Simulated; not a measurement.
## Molecular dynamics of C₂H₈N₂Si

System: C₂H₈N₂Si.
Method: RKS BLYP-d4/6-31G*.

The geometry comes from this level: PBE0-D4/def2-TZVP. Figures and captions count atoms from 1; the log counts them from 0 in places.

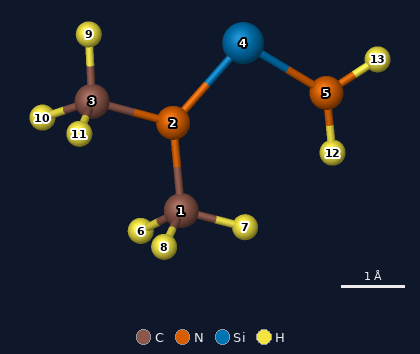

Figure 1. The input geometry (ball-and-stick view, seen at a tilt; atoms are numbered from 1 in the order of the input). Bond lengths as drawn: C–H 1.09 to 1.10 Å, C–N 1.44 to 1.45 Å, H–N 1.01 Å and N–Si 1.72 to 1.73 Å.

Input:
```yaml
crystal:
  periodic: [false, false, false]
  atoms:
    - {symbol: C, position_ang: [-1.005963, 0.656931, 0.063104]}
    - {symbol: N, position_ang: [0.041112, -0.311107, 0.263164]}
    - {symbol: C, position_ang: [-0.176425, -1.122509, 1.439527]}
    - {symbol: Si, position_ang: [1.471911, -0.606364, -0.654103]}
    - {symbol: N, position_ang: [1.407577, 0.614803, -1.860789]}
    - {symbol: H, position_ang: [-1.009638, 1.420775, 0.852229]}
    - {symbol: H, position_ang: [-0.905999, 1.162998, -0.897103]}
    - {symbol: H, position_ang: [-1.990306, 0.171221, 0.072650]}
    - {symbol: H, position_ang: [0.634991, -1.846713, 1.548738]}
    - {symbol: H, position_ang: [-0.209619, -0.510531, 2.350500]}
    - {symbol: H, position_ang: [-1.122643, -1.675319, 1.374038]}
    - {symbol: H, position_ang: [0.751215, 1.370727, -1.979527]}
    - {symbol: H, position_ang: [2.134190, 0.640289, -2.557528]}
basis:
  gaussian: {orbitals: "6-31G*"}
hamiltonian: {xc: {name: BLYP}, dispersion: d4}
md: {timestep: 1 fs, n_steps: 20, ensemble: nvt_langevin, temperature: 700, initial_velocities: maxwell_boltzmann, friction: 0.01, seed: 604}
```

Machine: 4 threads of Arm Neoverse V1, 23 GiB of memory available, shared host.

Launched with:
```bash
dft run in.yaml --threads 4 --pin off --events-out ev --progress --plain --max-ram 10444MiB
```

Output:
```
Functional definition: BLYP
  name "BLYP"
  cite "Becke, Phys. Rev. A 38, 3098 (1988) doi:10.1103/PhysRevA.38.3098"
  cite "Lee, Yang & Parr, Phys. Rev. B 37, 785 (1988) doi:10.1103/PhysRevB.37.785"
  parameter beta = 0.0042
  parameter a = 0.04918
  parameter b = 0.132
  parameter c = 0.2533
  parameter d = 0.349
  exchange = b88_x(beta = beta)
  correlation = lyp_c(a = a, b = b, c = c, d = d)
1252 factors; their error is unknown
mean field evaluation 1: about -13041.4673 eV, gradient 9.1e1 eV
mean field evaluation 2: about -12987.2714 eV, gradient 1.7e2 eV
mean field evaluation 4: about -13058.8126 eV, gradient 1.7e1 eV
mean field evaluation 8: about -13059.4290 eV, gradient 3.3e-1 eV
mean field evaluation 16: about -13059.3398 eV, gradient 3.4e-3 eV
mean field -13059.33981811 eV, -479.9218863772 hartree, gradient 5.8e-5 eV, S^2 0.000000; 0 other end points of the search recorded, 0 dependent functions left out
the calculation of the forces begins
reference -13059.34012423 eV, -479.9218976269 hartree; 24, 24 occupied and 71, 71 virtual orbitals, 1252 factors
md step     0: t =     0.00 fs  T =   646.2 K  F+E_penalty+E_count = -13059.98724695 eV  E_kin = 1.085784 eV  (30 SCF iters)
these checks for a lower state are left out or cut short: starts, cluster_reference, orbital_swaps, neighbouring_geometries, increment
1252 factors; their error is unknown
mean field -13059.25303049 eV, -479.9186969907 hartree, gradient 1.4e-5 eV, S^2 0.000000; 0 other end points of the search recorded, 0 dependent functions left out
[... from here on the field's lines of each further geometry are left out, up to the last ...]
md step     1: t =     1.00 fs  T =   594.1 K  F+E_penalty+E_count = -13059.89931544 eV  E_kin = 0.998377 eV  (32 SCF iters, 5 dispersion substeps)
md step     2: t =     2.00 fs  T =   486.1 K  F+E_penalty+E_count = -13059.69045519 eV  E_kin = 0.816846 eV  (32 SCF iters, 5 dispersion substeps)
md step     3: t =     3.00 fs  T =   381.1 K  F+E_penalty+E_count = -13059.53524314 eV  E_kin = 0.640323 eV  (32 SCF iters, 5 dispersion substeps)
md step     4: t =     4.00 fs  T =   392.3 K  F+E_penalty+E_count = -13059.49795049 eV  E_kin = 0.659171 eV  (32 SCF iters, 5 dispersion substeps)
md step     5: t =     5.00 fs  T =   402.0 K  F+E_penalty+E_count = -13059.54203031 eV  E_kin = 0.675561 eV  (32 SCF iters, 5 dispersion substeps)
md step     6: t =     6.00 fs  T =   490.1 K  F+E_penalty+E_count = -13059.60987040 eV  E_kin = 0.823515 eV  (32 SCF iters, 5 dispersion substeps)
md step     7: t =     7.00 fs  T =   450.7 K  F+E_penalty+E_count = -13059.60558395 eV  E_kin = 0.757417 eV  (32 SCF iters, 5 dispersion substeps)
md step     8: t =     8.00 fs  T =   362.6 K  F+E_penalty+E_count = -13059.47741604 eV  E_kin = 0.609298 eV  (32 SCF iters, 5 dispersion substeps)
md step     9: t =     9.00 fs  T =   337.8 K  F+E_penalty+E_count = -13059.39741647 eV  E_kin = 0.567599 eV  (33 SCF iters, 5 dispersion substeps)
md step    10: t =    10.00 fs  T =   397.3 K  F+E_penalty+E_count = -13059.53292434 eV  E_kin = 0.667592 eV  (32 SCF iters, 5 dispersion substeps)
md step    11: t =    11.00 fs  T =   481.0 K  F+E_penalty+E_count = -13059.71940434 eV  E_kin = 0.808304 eV  (32 SCF iters, 5 dispersion substeps)
md step    12: t =    12.00 fs  T =   485.0 K  F+E_penalty+E_count = -13059.75935643 eV  E_kin = 0.815044 eV  (32 SCF iters, 5 dispersion substeps)
md step    13: t =    13.00 fs  T =   421.0 K  F+E_penalty+E_count = -13059.65866892 eV  E_kin = 0.707487 eV  (32 SCF iters, 5 dispersion substeps)
md step    14: t =    14.00 fs  T =   391.2 K  F+E_penalty+E_count = -13059.53377705 eV  E_kin = 0.657303 eV  (33 SCF iters, 5 dispersion substeps)
md step    15: t =    15.00 fs  T =   343.1 K  F+E_penalty+E_count = -13059.48418081 eV  E_kin = 0.576583 eV  (33 SCF iters, 5 dispersion substeps)
md step    16: t =    16.00 fs  T =   413.9 K  F+E_penalty+E_count = -13059.53337024 eV  E_kin = 0.695540 eV  (33 SCF iters, 5 dispersion substeps)
md step    17: t =    17.00 fs  T =   486.0 K  F+E_penalty+E_count = -13059.63801180 eV  E_kin = 0.816613 eV  (32 SCF iters, 5 dispersion substeps)
md step    18: t =    18.00 fs  T =   464.6 K  F+E_penalty+E_count = -13059.67834163 eV  E_kin = 0.780762 eV  (53 SCF iters, 5 dispersion substeps)
md step    19: t =    19.00 fs  T =   400.1 K  F+E_penalty+E_count = -13059.57994354 eV  E_kin = 0.672355 eV  (32 SCF iters, 5 dispersion substeps)
the calculation of the forces begins
reference -13058.79417645 eV, -479.9018344158 hartree; 24, 24 occupied and 71, 71 virtual orbitals, 1252 factors
1252 factors; their error is unknown
mean field evaluation 192: about -13058.7939 eV, gradient 2.1e-4 eV
mean field -13058.79386858 eV, -479.9018231021 hartree, gradient 1.8e-5 eV, S^2 0.000000; 1 other end points of the search recorded, 0 dependent functions left out
the calculation of the forces begins
reference -13058.79417645 eV, -479.9018344158 hartree; 24, 24 occupied and 71, 71 virtual orbitals, 1252 factors
md step    20: t =    20.00 fs  T =   325.4 K  F+E_penalty+E_count = -13059.41261350 eV  E_kin = 0.546733 eV  (52 SCF iters, 5 dispersion substeps)
```

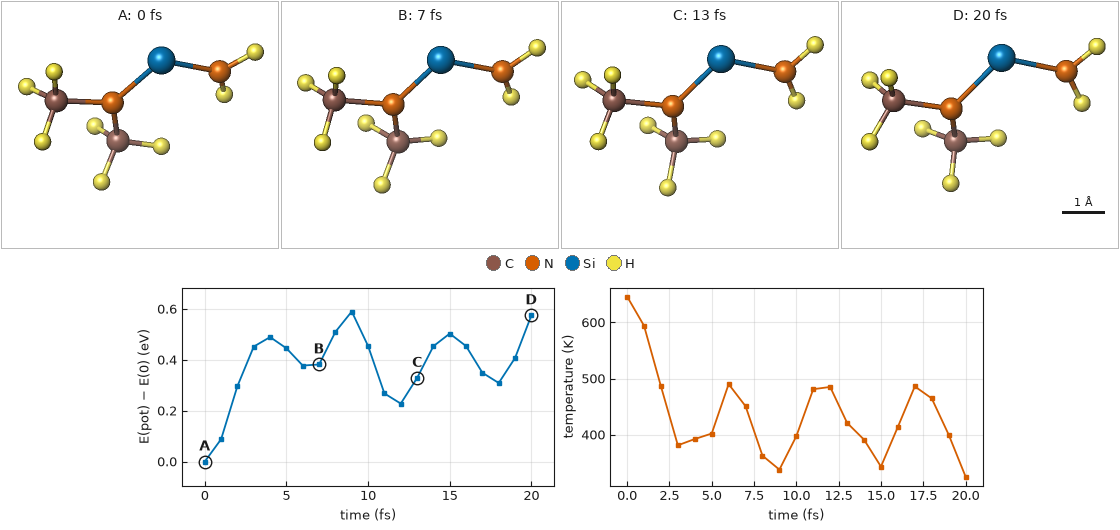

Figure 2. Frames of the molecular dynamics (ball-and-stick, seen at a tilt) above the curves, on which the letters mark them. The trajectory kept here has 21 frames over 20 fs. The temperature starts at 646 K, ranges from 325 to 646 K and averages 419 K over the second half. The potential energy ends 0.575 eV above its first value. After an unweighted best fit of the last frame on the first, the root-mean-square displacement is 0.26 Å, and H12 has moved furthest (0.53 Å).

```
Total energy: -13059.41292136 eV, -479.9245728719 hartree
Atom 0 at    -1.011183     0.786840     0.239138 Å, force     1.126415    -0.624536     0.667535 eV/Å
Atom 1 at    -0.093089    -0.432071     0.243212 Å, force     0.960990     1.403771    -0.386686 eV/Å
Atom 2 at    -0.193700    -1.234416     1.469964 Å, force    -3.003888     0.347493    -0.862045 eV/Å
Atom 3 at     1.477888    -0.538091    -0.651382 Å, force    -0.426781    -0.059222     0.004238 eV/Å
Atom 4 at     1.452345     0.640188    -1.986649 Å, force    -2.202470    -0.051832     1.445372 eV/Å
Atom 5 at    -1.062897     1.358676     1.251780 Å, force     0.205277    -0.843979    -1.354963 eV/Å
Atom 6 at    -0.738994     1.461569    -0.588699 Å, force     0.260691     0.105739     0.277577 eV/Å
Atom 7 at    -1.961143     0.377804    -0.029134 Å, force    -1.459956    -0.030039     0.123426 eV/Å
Atom 8 at     0.439345    -2.074843     1.519060 Å, force     0.962847    -1.428920    -0.456263 eV/Å
Atom 9 at     0.007389    -0.666488     2.317490 Å, force     0.848422     1.631869     2.010376 eV/Å
Atom 10 at    -1.277474    -1.538188     1.697134 Å, force     0.882006    -0.168684    -0.723164 eV/Å
Atom 11 at     0.729470     1.236423    -2.418905 Å, force     0.021083    -0.193184     0.382456 eV/Å
Atom 12 at     2.251308     0.654622    -2.551430 Å, force     1.825366    -0.088475    -1.127860 eV/Å
Dipole moment:    -0.284824     0.354314    -0.082400 e Å
```

Trajectory as extended XYZ (Å, eV, eV/Å), 8 of the 21 frames kept, from step=0 to step=20:
```
13
Properties=species:S:1:pos:R:3:forces:R:3 step=0 time_fs=0.0 energy=-13059.98725 temperature=646.2
C    -1.0060    0.6569    0.0631   -0.2581   0.2548  -0.0780
N     0.0411   -0.3111    0.2632   -0.0634   0.0233  -0.0059
C    -0.1764   -1.1225    1.4395   -0.0279  -0.2332   0.3111
Si    1.4719   -0.6064   -0.6541    0.8369  -0.7734   0.0709
N     1.4076    0.6148   -1.8608   -0.0472   0.1217  -0.1026
H    -1.0096    1.4208    0.8522   -0.0273   0.2641   0.2542
H    -0.9060    1.1630   -0.8971    0.0186   0.1740  -0.3040
H    -1.9903    0.1712    0.0727   -0.3372  -0.1325   0.0054
H     0.6350   -1.8467    1.5487    0.2232  -0.2241   0.0599
H    -0.2096   -0.5105    2.3505   -0.0247   0.1841   0.3209
H    -1.1226   -1.6753    1.3740   -0.3171  -0.1878   0.0072
H     0.7512    1.3707   -1.9795   -0.3975   0.4990  -0.1153
H     2.1342    0.6403   -2.5575    0.4217   0.0300  -0.4238
13
Properties=species:S:1:pos:R:3:forces:R:3 step=3 time_fs=3.0 energy=-13059.53524 temperature=381.1
C    -1.0020    0.6644    0.0714   -1.0761  -0.2570  -0.1597
N     0.0321   -0.3222    0.2480   -0.8596  -0.5061   0.6377
C    -0.1792   -1.1325    1.4512    1.6814  -0.3712   1.3761
Si    1.4630   -0.5990   -0.6480    1.2000  -0.5713  -0.4489
N     1.4192    0.6187   -1.8842   -0.7879   0.9398  -0.2099
H    -0.9608    1.2948    0.9264    0.0074   1.3619   1.1183
H    -0.8244    1.2717   -0.8206   -0.2735   0.0084  -0.2035
H    -2.0800    0.2807    0.1187    1.0245  -0.1094  -0.5551
H     0.6610   -1.9588    1.4674   -1.1259   1.5045   0.3579
H    -0.1478   -0.4513    2.4853   -0.1762  -1.6550  -2.2341
H    -1.1073   -1.7199    1.3557   -0.3343   0.3050   0.3813
H     0.7539    1.4078   -2.0467    0.4943  -0.6289   0.1187
H     2.1644    0.6363   -2.5721    0.2259  -0.0206  -0.1789
13
Properties=species:S:1:pos:R:3:forces:R:3 step=6 time_fs=6.0 energy=-13059.60987 temperature=490.1
C    -1.0047    0.6698    0.0817   -0.1009   1.5998   2.3892
N     0.0216   -0.3370    0.2359   -1.2855  -0.3933   0.8558
C    -0.1739   -1.1439    1.4745    0.3278  -0.9301  -0.7476
Si    1.4616   -0.5893   -0.6451    1.2865  -0.3354  -0.7499
N     1.4263    0.6271   -1.9082    0.8150   0.1637  -0.8512
H    -0.9370    1.2644    1.0677   -0.1618   0.0431  -1.0136
H    -0.7670    1.3741   -0.7238   -0.3220  -0.1008  -0.2027
H    -2.0918    0.3833    0.1280    0.6563  -0.5476  -0.7296
H     0.6022   -1.9651    1.4180   -0.2717   0.7638   0.5983
H    -0.1107   -0.5284    2.4436   -0.1863  -0.7408  -1.0834
H    -1.1299   -1.7244    1.3479    0.1831   0.6489   0.6311
H     0.7606    1.3881   -2.1093    0.2146  -0.2314  -0.0144
H     2.2365    0.6262   -2.5917   -1.1551   0.0602   0.9178
13
Properties=species:S:1:pos:R:3:forces:R:3 step=9 time_fs=9.0 energy=-13059.39742 temperature=337.8
C    -1.0111    0.6836    0.1103    1.0862   1.8372   2.6119
N     0.0047   -0.3612    0.2276   -1.1842   0.1138   0.7772
C    -0.1663   -1.1611    1.4897   -2.4937  -1.4273  -5.1626
Si    1.4653   -0.5786   -0.6435    0.9818  -0.0108  -0.8538
N     1.4326    0.6406   -1.9304   -0.0626  -0.6630   0.7641
H    -0.9294    1.2619    1.1249   -0.2824  -0.3345  -1.2282
H    -0.7516    1.4426   -0.6348   -0.1233  -0.1569  -0.3876
H    -2.0759    0.4409    0.0927   -0.2370  -0.8209  -0.5367
H     0.5170   -1.9392    1.4279    1.8385  -1.7459   0.2615
H    -0.0867   -0.6426    2.3411    0.2877   2.4798   3.6032
H    -1.1602   -1.6725    1.3820    0.2300   0.3619   0.5743
H     0.7559    1.3589   -2.1749   -0.0939   0.1641  -0.1561
H     2.2460    0.6122   -2.5382    0.0529   0.2025  -0.2672
13
Properties=species:S:1:pos:R:3:forces:R:3 step=11 time_fs=11.0 energy=-13059.71940 temperature=481.0
C    -1.0122    0.7008    0.1408    0.4591   0.9466   0.4991
N    -0.0092   -0.3751    0.2261   -0.9398   0.3485   0.7159
C    -0.1738   -1.1765    1.4845   -0.6915   0.1156  -2.0650
Si    1.4668   -0.5711   -0.6434    0.7428   0.1491  -0.8630
N     1.4385    0.6471   -1.9467   -1.6163  -0.6295   1.9007
H    -0.9369    1.2443    1.0948   -0.2159   0.2983   0.2636
H    -0.7643    1.4735   -0.6160   -0.0109  -0.4803  -0.1138
H    -2.0900    0.4475    0.0489    0.2996  -0.6112  -0.2587
H     0.5198   -1.9835    1.4507    0.9608  -0.9321   0.1214
H    -0.0666   -0.6393    2.4037    0.1620   0.9116   0.8386
H    -1.1634   -1.6171    1.4265   -0.6708  -0.3007   0.3414
H     0.7435    1.3482   -2.2194    0.1892  -0.0589  -0.1007
H     2.2486    0.6057   -2.5015    1.3317   0.2431  -1.2795
13
Properties=species:S:1:pos:R:3:forces:R:3 step=14 time_fs=14.0 energy=-13059.53378 temperature=391.2
C    -1.0083    0.7297    0.1827   -0.7931  -1.1126  -1.9748
N    -0.0335   -0.3927    0.2347   -0.3526   0.6727   0.4486
C    -0.1861   -1.1939    1.4704    1.1953   0.0919   1.6099
Si    1.4686   -0.5597   -0.6463    0.3960   0.2083  -0.6913
N     1.4374    0.6546   -1.9615    0.8823  -0.9863   0.5463
H    -0.9601    1.2481    1.0894   -0.1748   1.0333   1.9874
H    -0.7909    1.4829   -0.5949    0.3535  -0.3135  -0.1498
H    -2.0949    0.4203   -0.0217    1.0808  -0.0586   0.3818
H     0.5579   -2.0935    1.4875   -1.1030   1.4199  -0.0812
H    -0.0474   -0.5790    2.5255   -0.0303  -0.9883  -2.2755
H    -1.2094   -1.5629    1.5154   -0.4054  -0.4394   0.0576
H     0.7282    1.3054   -2.2963    0.0576   0.1311  -0.1692
H     2.3221    0.6112   -2.5239   -1.1062   0.3416   0.3102
13
Properties=species:S:1:pos:R:3:forces:R:3 step=17 time_fs=17.0 energy=-13059.63801 temperature=486.0
C    -1.0070    0.7598    0.2090   -0.2105  -0.8303   0.2944
N    -0.0623   -0.4159    0.2427    0.2767   1.2104  -0.0347
C    -0.1884   -1.2133    1.4658   -0.6085  -0.2527   2.0693
Si    1.4720   -0.5493   -0.6518    0.0113   0.0737  -0.3286
N     1.4423    0.6507   -1.9746    0.6419  -0.4783   0.0948
H    -1.0070    1.3137    1.1980   -0.0845  -0.4545  -0.7148
H    -0.7818    1.4688   -0.5952    0.5044   0.0597  -0.0520
H    -2.0313    0.3936   -0.0468    0.1559   0.1195   0.5148
H     0.5270   -2.1209    1.5117   -0.9848   1.2448  -0.3196
H    -0.0327   -0.6025    2.4715    0.2011  -0.6276  -1.6230
H    -1.2728   -1.5502    1.6257    1.0273  -0.1119  -0.5219
H     0.7142    1.2676   -2.3614    0.2508  -0.1159   0.0816
H     2.3260    0.6334   -2.5508   -1.1811   0.1631   0.5398
13
Properties=species:S:1:pos:R:3:forces:R:3 step=20 time_fs=20.0 energy=-13059.41261 temperature=325.4
C    -1.0112    0.7868    0.2391    1.1264  -0.6245   0.6675
N    -0.0931   -0.4321    0.2432    0.9610   1.4038  -0.3867
C    -0.1937   -1.2344    1.4700   -3.0039   0.3475  -0.8620
Si    1.4779   -0.5381   -0.6514   -0.4268  -0.0592   0.0042
N     1.4523    0.6402   -1.9866   -2.2025  -0.0518   1.4454
H    -1.0629    1.3587    1.2518    0.2053  -0.8440  -1.3550
H    -0.7390    1.4616   -0.5887    0.2607   0.1057   0.2776
H    -1.9611    0.3778   -0.0291   -1.4600  -0.0300   0.1234
H     0.4393   -2.0748    1.5191    0.9628  -1.4289  -0.4563
H     0.0074   -0.6665    2.3175    0.8484   1.6319   2.0104
H    -1.2775   -1.5382    1.6971    0.8820  -0.1687  -0.7232
H     0.7295    1.2364   -2.4189    0.0211  -0.1932   0.3825
H     2.2513    0.6546   -2.5514    1.8254  -0.0885  -1.1279
```

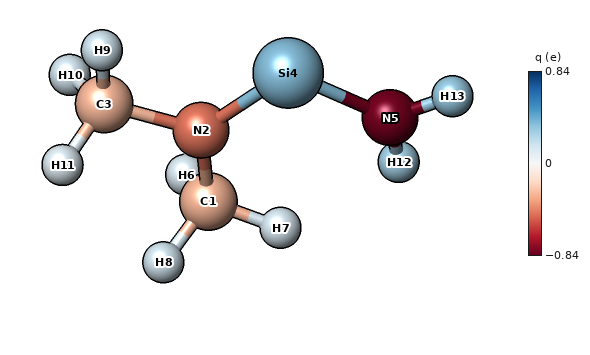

Figure 3. Mulliken charges, as the colour of each atom (ball-and-stick view, seen at an oblique angle; atoms are numbered from 1 in the order of the input). By element: C −0.28, N −0.80 to −0.45, Si +0.36 and H +0.11 to +0.32 e.

Summary:

```json
{"quantity": "outcome", "value": "finished"}
{"quantity": "mean temperature over the second half", "value": "419 K"}
{"quantity": "trajectory", "value": "20 steps, 20 fs"}
{"quantity": "ensemble", "value": "nvt_langevin"}
{"quantity": "temperature in the input", "value": "700 K"}
{"quantity": "time step", "value": "1 fs"}
{"quantity": "potential energy (last step)", "value": "−13059.4129 eV"}
{"quantity": "mean-field energy (last step)", "value": "−13058.7942 eV"}
{"quantity": "dispersion energy (last step)", "value": "−0.6187 eV"}
{"quantity": "SCF solution under orbital rotations (last step)", "value": "stable"}
{"quantity": "largest force (length of the vector) (last step)", "value": "3.144 eV/Å"}
{"quantity": "dipole moment (last step)", "value": "2.22 D"}
{"quantity": "wall time", "value": "26 s (CPU time 95 s)"}
{"quantity": "peak memory", "value": "0.14 GiB"}
```

Remarks:

So short a trajectory is not equilibrated. The logged temperature at the start can lie below the typed one, since it is counted over all degrees of freedom. The mean temperature stays far from the 700 K of the thermostat over the second half: the run isn't equilibrated.
